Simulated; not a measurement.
## Single-point calculation of MgSe

MgSe (F-43m, 2 atoms in the cell), computed with DFT PBE, scalar-relativistic, plane waves, PAW, no spin polarisation.

The structure derives from a Materials Project entry.

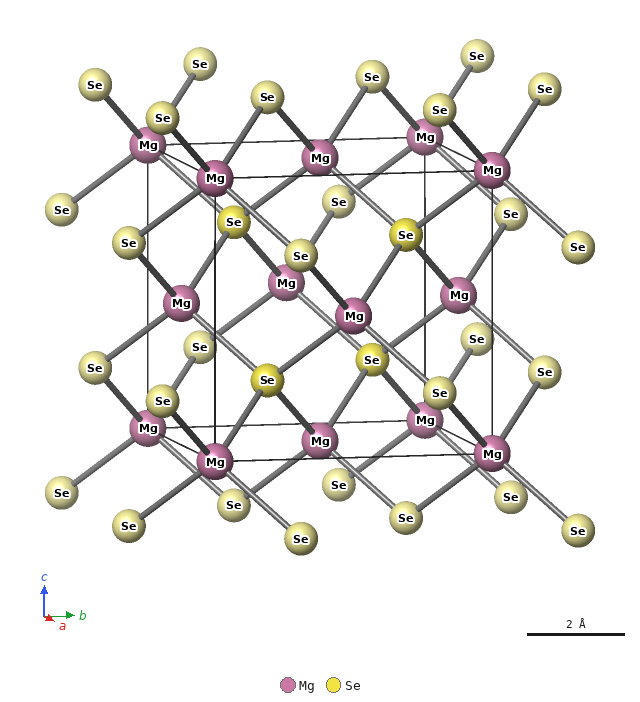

The structure as given in the input (ball-and-stick view of the cell 4 times as large as that of the calculation, set on its symmetry axes, seen slightly off an axis; neighbours outside the cell are drawn fainter).

### Input file
```yaml
crystal:
  lattice:
    - [0.0, 2.9689276942, 2.9689276942]
    - [2.9689276942, 0.0, 2.9689276942]
    - [2.9689276942, 2.9689276942, 0.0]
  atoms:
    - { symbol: Mg, position: [0.0, 0.0, 0.0] }
    - { symbol: Se, position: [0.25, 0.25, 0.25] }
basis:
  ecutwfc: 420
  fft_grid_basis: typed
kpoints:
  mp_grid: { grid: [8, 8, 8] }
hamiltonian:
  xc: pbe
  pseudopotentials: { kind: paw }
scf:
  occupations: { method: gaussian, width: 0.05 }
  n_extra_bands: 6
output:
  forces: true
  stress: false
  eigenvalues: true
  bader: false
  write_density: false
  volumetric_format: npy
  band_densities:
    - { e_range: [-1.93, -1.32] }
    - { e_range: [1.32, 1.93] }
    - { e_range: [-4.56, -3.47] }
    - { e_range: [-3.47, -2.4] }
    - { e_range: [-4.57, -1.3] }
    - { e_range: [-12.98, -12.17] }
  dos:
    e_range: [-30, 8]
    de: 0.02
    method: { smearing: { sigma: 0.03, scheme: gaussian } }
    projected: { site_lists: { Mg: [Mg], Se: [Se] } }
checkpoint:
  read: start.run
  write: ck
  compress: false
  write_wavefunctions: false
  write_every: 100000
```

Run on 1 thread of Arm Neoverse V2, 112 GiB of memory available, shared host.

Launch command:
```bash
dft run input.yaml --threads 1 --pin off --max-ram 2560MiB --backend cpu --events-out ev --progress --plain --runs-dir out
```

### Log
```
scf.n_extra_bands = 6 over 13 filled bands (N_el = 26.0): the run solves 19 bands
Engine: dft, aarch64-unknown-linux-gnu
Pseudopotentials: kind: paw
Pseudopotential: Mg, paw, valence charge 10, recommended cutoff 420 eV (normal), Mg.paw
Pseudopotential: Se, paw, valence charge 16, recommended cutoff 420 eV (normal), Se.paw
Functional definition: PBE
  parameter kappa = 0.804
  parameter beta = 0.06672455060314922
  exchange = pbe_x(kappa = kappa, mu = beta*pi^2/3)
  correlation = pbe_c(beta = beta)
Crystal: 2 atoms, lattice volume = 52.339 Å³
Basis set: ecut = 420 eV, 965 PW (Γ), exchange–correlation on 60×60×60 points (8 copies of the dense FFT grid, shifted against one another)
Bands: 19, of which v1, the nominal top of the filled ones, is band 13 counted from 1 (12 counted from 0)
Symmetry: 24 space group operations
Space group: F-43m (ITA 216), of the structure as read, at distance tolerance 3.7e-5 Å
k-points: 29 of 512 (time reversal used)
Non-local potential: Mg, projectors of the file, l = 0: 3, l = 1: 2, l = 2: 1
Non-local potential: Se, projectors of the file, l = 0: 2, l = 1: 2, l = 2: 3, l = 3: 1
PAW form: soft (Blöchl's): semilocal exchange-correlation on the pseudo side does not see the compensation charge
PAW one-centre angular grid: Mg, 110 points (default); XC on 64 Gauss nodes
PAW one-centre angular grid: Se, 590 points (default); XC on 64 Gauss nodes
Initial density: read from a saved state, or passed on in memory by an earlier SCF of this step, an earlier step, the calling program or the single point that the run made first
Stability of the state it starts from, as read at its close in the unpolarized treatment: not read negative (Ritz values of 1 − χ₀K, real part plus size of imaginary part, from 0.92 to 1.8, by its mixing steps under the symmetry group of the SCF that read it)
Initial wavefunctions: pseudopotential atomic-orbital guess
Functional: x = pbe(κ = 0.804, μ = 0.2195149727645171), c = pbe(β = 0.06672455060314922)
iter 1 solved again at ethr=2.97e-7 eV; its pass at ethr=3.10e-3 eV (dr2=7.73e-5 eV) is discarded
SCF iter   1: F=—  HF=-7395.385995 eV  |F-HF|=—  |Δ(HF+E_count)|=         —  Δρ=5.09e-6  dr2=1.18e-8  ethr=2.97e-7  ⟨swp⟩=3.0  Hψ=3973  notcnv=0
eigensolver tolerance schedule: the retry pair's looser diagonalisation over-reported the residual by 6556.73 of it (diagonalisation noise at 1.69 of the residual, at the tolerance the schedule requests for it); recorded, not acted on — ethr = c·dr2/N_el stays at c = 1.0e-1
preconditioner: auto → none  [insulator: Δε(μ)=2.667 eV  Ē_g=12.066 eV  σ=0.050 eV  W_gap=1.00  n_scr=14 (ndim 8)  ℏωp=14.5 eV  f_vac=0.117  D(μ)=0.00/eV (n_scr^D=0)  ε∞_Penn≈2.4]
SCF iter   2: F=-7395.385995 eV  HF=-7395.385995 eV  |F-HF|=2.65e-9  |Δ(HF+E_count)|=   1.26e-7  Δρ=2.40e-6  dr2=2.47e-9  ethr=4.53e-11  ⟨swp⟩=6.7  Hψ=2440  notcnv=0
SCF 1 converged in 2 iterations: F = -7395.385995 eV  dr2 = 2.47e-9
  greatest PAW one-centre occupation: 1.000 electrons in one spin orbital (limit 2), on the Mg atom at site 0 (counted from 0), in its partial waves of l = 0
SCF converged after 2 iterations
Free energy (F): -7395.385995 eV
Harris-Foulkes:  -7395.385995 eV  (|F-HF|=2.65e-9)
Internal energy: -7395.385995 eV  (E = F + TS)
E sigma→0 (E₀):  -7395.385995 eV
Fermi energy:    5.540453 eV
--- Per-component energies (eV) ---
  E_band       = -771.840154
  E_kinetic    = 195.880076
  E_local      = -4403.169900  (includes V_loc(G=0)·N_el)
  E_nonlocal   = -501.267997
  E_hartree    = 1940.743833
  E_xc         = -134.148453
  E_vxc        = -136.815338  (∫ρ·V_xc dr)
  E_paw        = -2203.161049  (= ΣΔE_a)
  E_vpaw       = 192.045157  (= ΣTr[D̂ρ^β])
  E_aug_tail   = -0.000577  (compensation charges beyond the density's cutoff)
  E_ewald      = -2290.261928
  E_smearing   = -0.000000  (= −TS)
  E_closure    = 0.000000  (closes the sum)
  Σ components = -7395.385995   (vs F -7395.385995, Δ=0.00e0)
--- Forces (eV/Å), atoms counted from 1 ---
  atom   1  Mg     0.00000000    -0.00000000    -0.00000000
  atom   2  Se    -0.00000000     0.00000000    -0.00000000
  max |Σ_I F_I| component: 1.78e-16 eV/Å
--- Band table (eV; the first three rows and the last of 29) ---
  k-point 0: bands = ["-70.1499", "-41.3045", "-41.3045", "-41.3045", "-41.3001", "-41.3001", "-36.9039", "-36.9039", "-36.9039", "-7.4127", "4.2066", "4.2066", "4.2066", "6.8733", "11.3504", "11.3504", "11.3504", "14.5256", "14.5256"]
  k-point 1: bands = ["-70.1499", "-41.3045", "-41.3045", "-41.3045", "-41.3001", "-41.3001", "-36.9041", "-36.9039", "-36.9039", "-7.3389", "3.4355", "4.1464", "4.1464", "7.6110", "11.1829", "11.5257", "11.5257", "13.9826", "13.9826"]
  k-point 2: bands = ["-70.1499", "-41.3044", "-41.3044", "-41.3043", "-41.3001", "-41.3001", "-36.9048", "-36.9040", "-36.9040", "-7.1494", "2.2338", "4.0116", "4.0116", "8.4103", "11.3973", "11.6076", "11.6076", "13.9646", "13.9646"]
  k-point 28: bands = ["-70.1498", "-41.3043", "-41.3042", "-41.3041", "-41.3001", "-41.3000", "-36.9055", "-36.9048", "-36.9046", "-6.6573", "1.7275", "2.3270", "2.8110", "9.4177", "11.3751", "11.7723", "11.9307", "15.7607", "17.0741"]
--- Band densities, each state counted as filled ---
  window                                       electrons  max residual (eV)  cut levels
  e_range: [-1.93, -1.32]                       1.167969             2.3e-6           0
  e_range: [1.32, 1.93]                         0.003906             2.2e-4           0
  e_range: [-4.56, -3.47]                       1.746094             2.3e-6           0
  e_range: [-3.47, -2.4]                        1.578125             2.2e-6           0
  e_range: [-4.57, -1.3]                        6.000000             2.3e-6           0
  e_range: [-12.98, -12.17]                     2.000000             2.3e-6           0
```

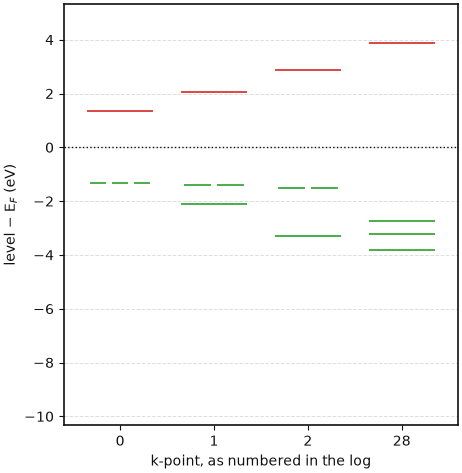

Kohn–Sham levels near the Fermi level (dotted) at the few k-points that the log prints; levels within 0.02 eV of each other stand side by side. Among these points the highest filled and lowest empty levels are 2.67 eV apart, which is the gap on the mesh.

### Results in brief

| quantity | value |
| --- | --- |
| outcome | converged |
| space group (tolerance 0.01 Å) | F-43m (216) |
| electrons treated | 26 |
| free energy | −7395.3860 eV |
| Fermi energy | 5.540 eV |
| gap on the k-point mesh | 2.67 eV |
| largest force (length of the vector) | under 0.001 eV/Å |
| wall time | 2.2 s |
| peak memory | 0.3 GiB |
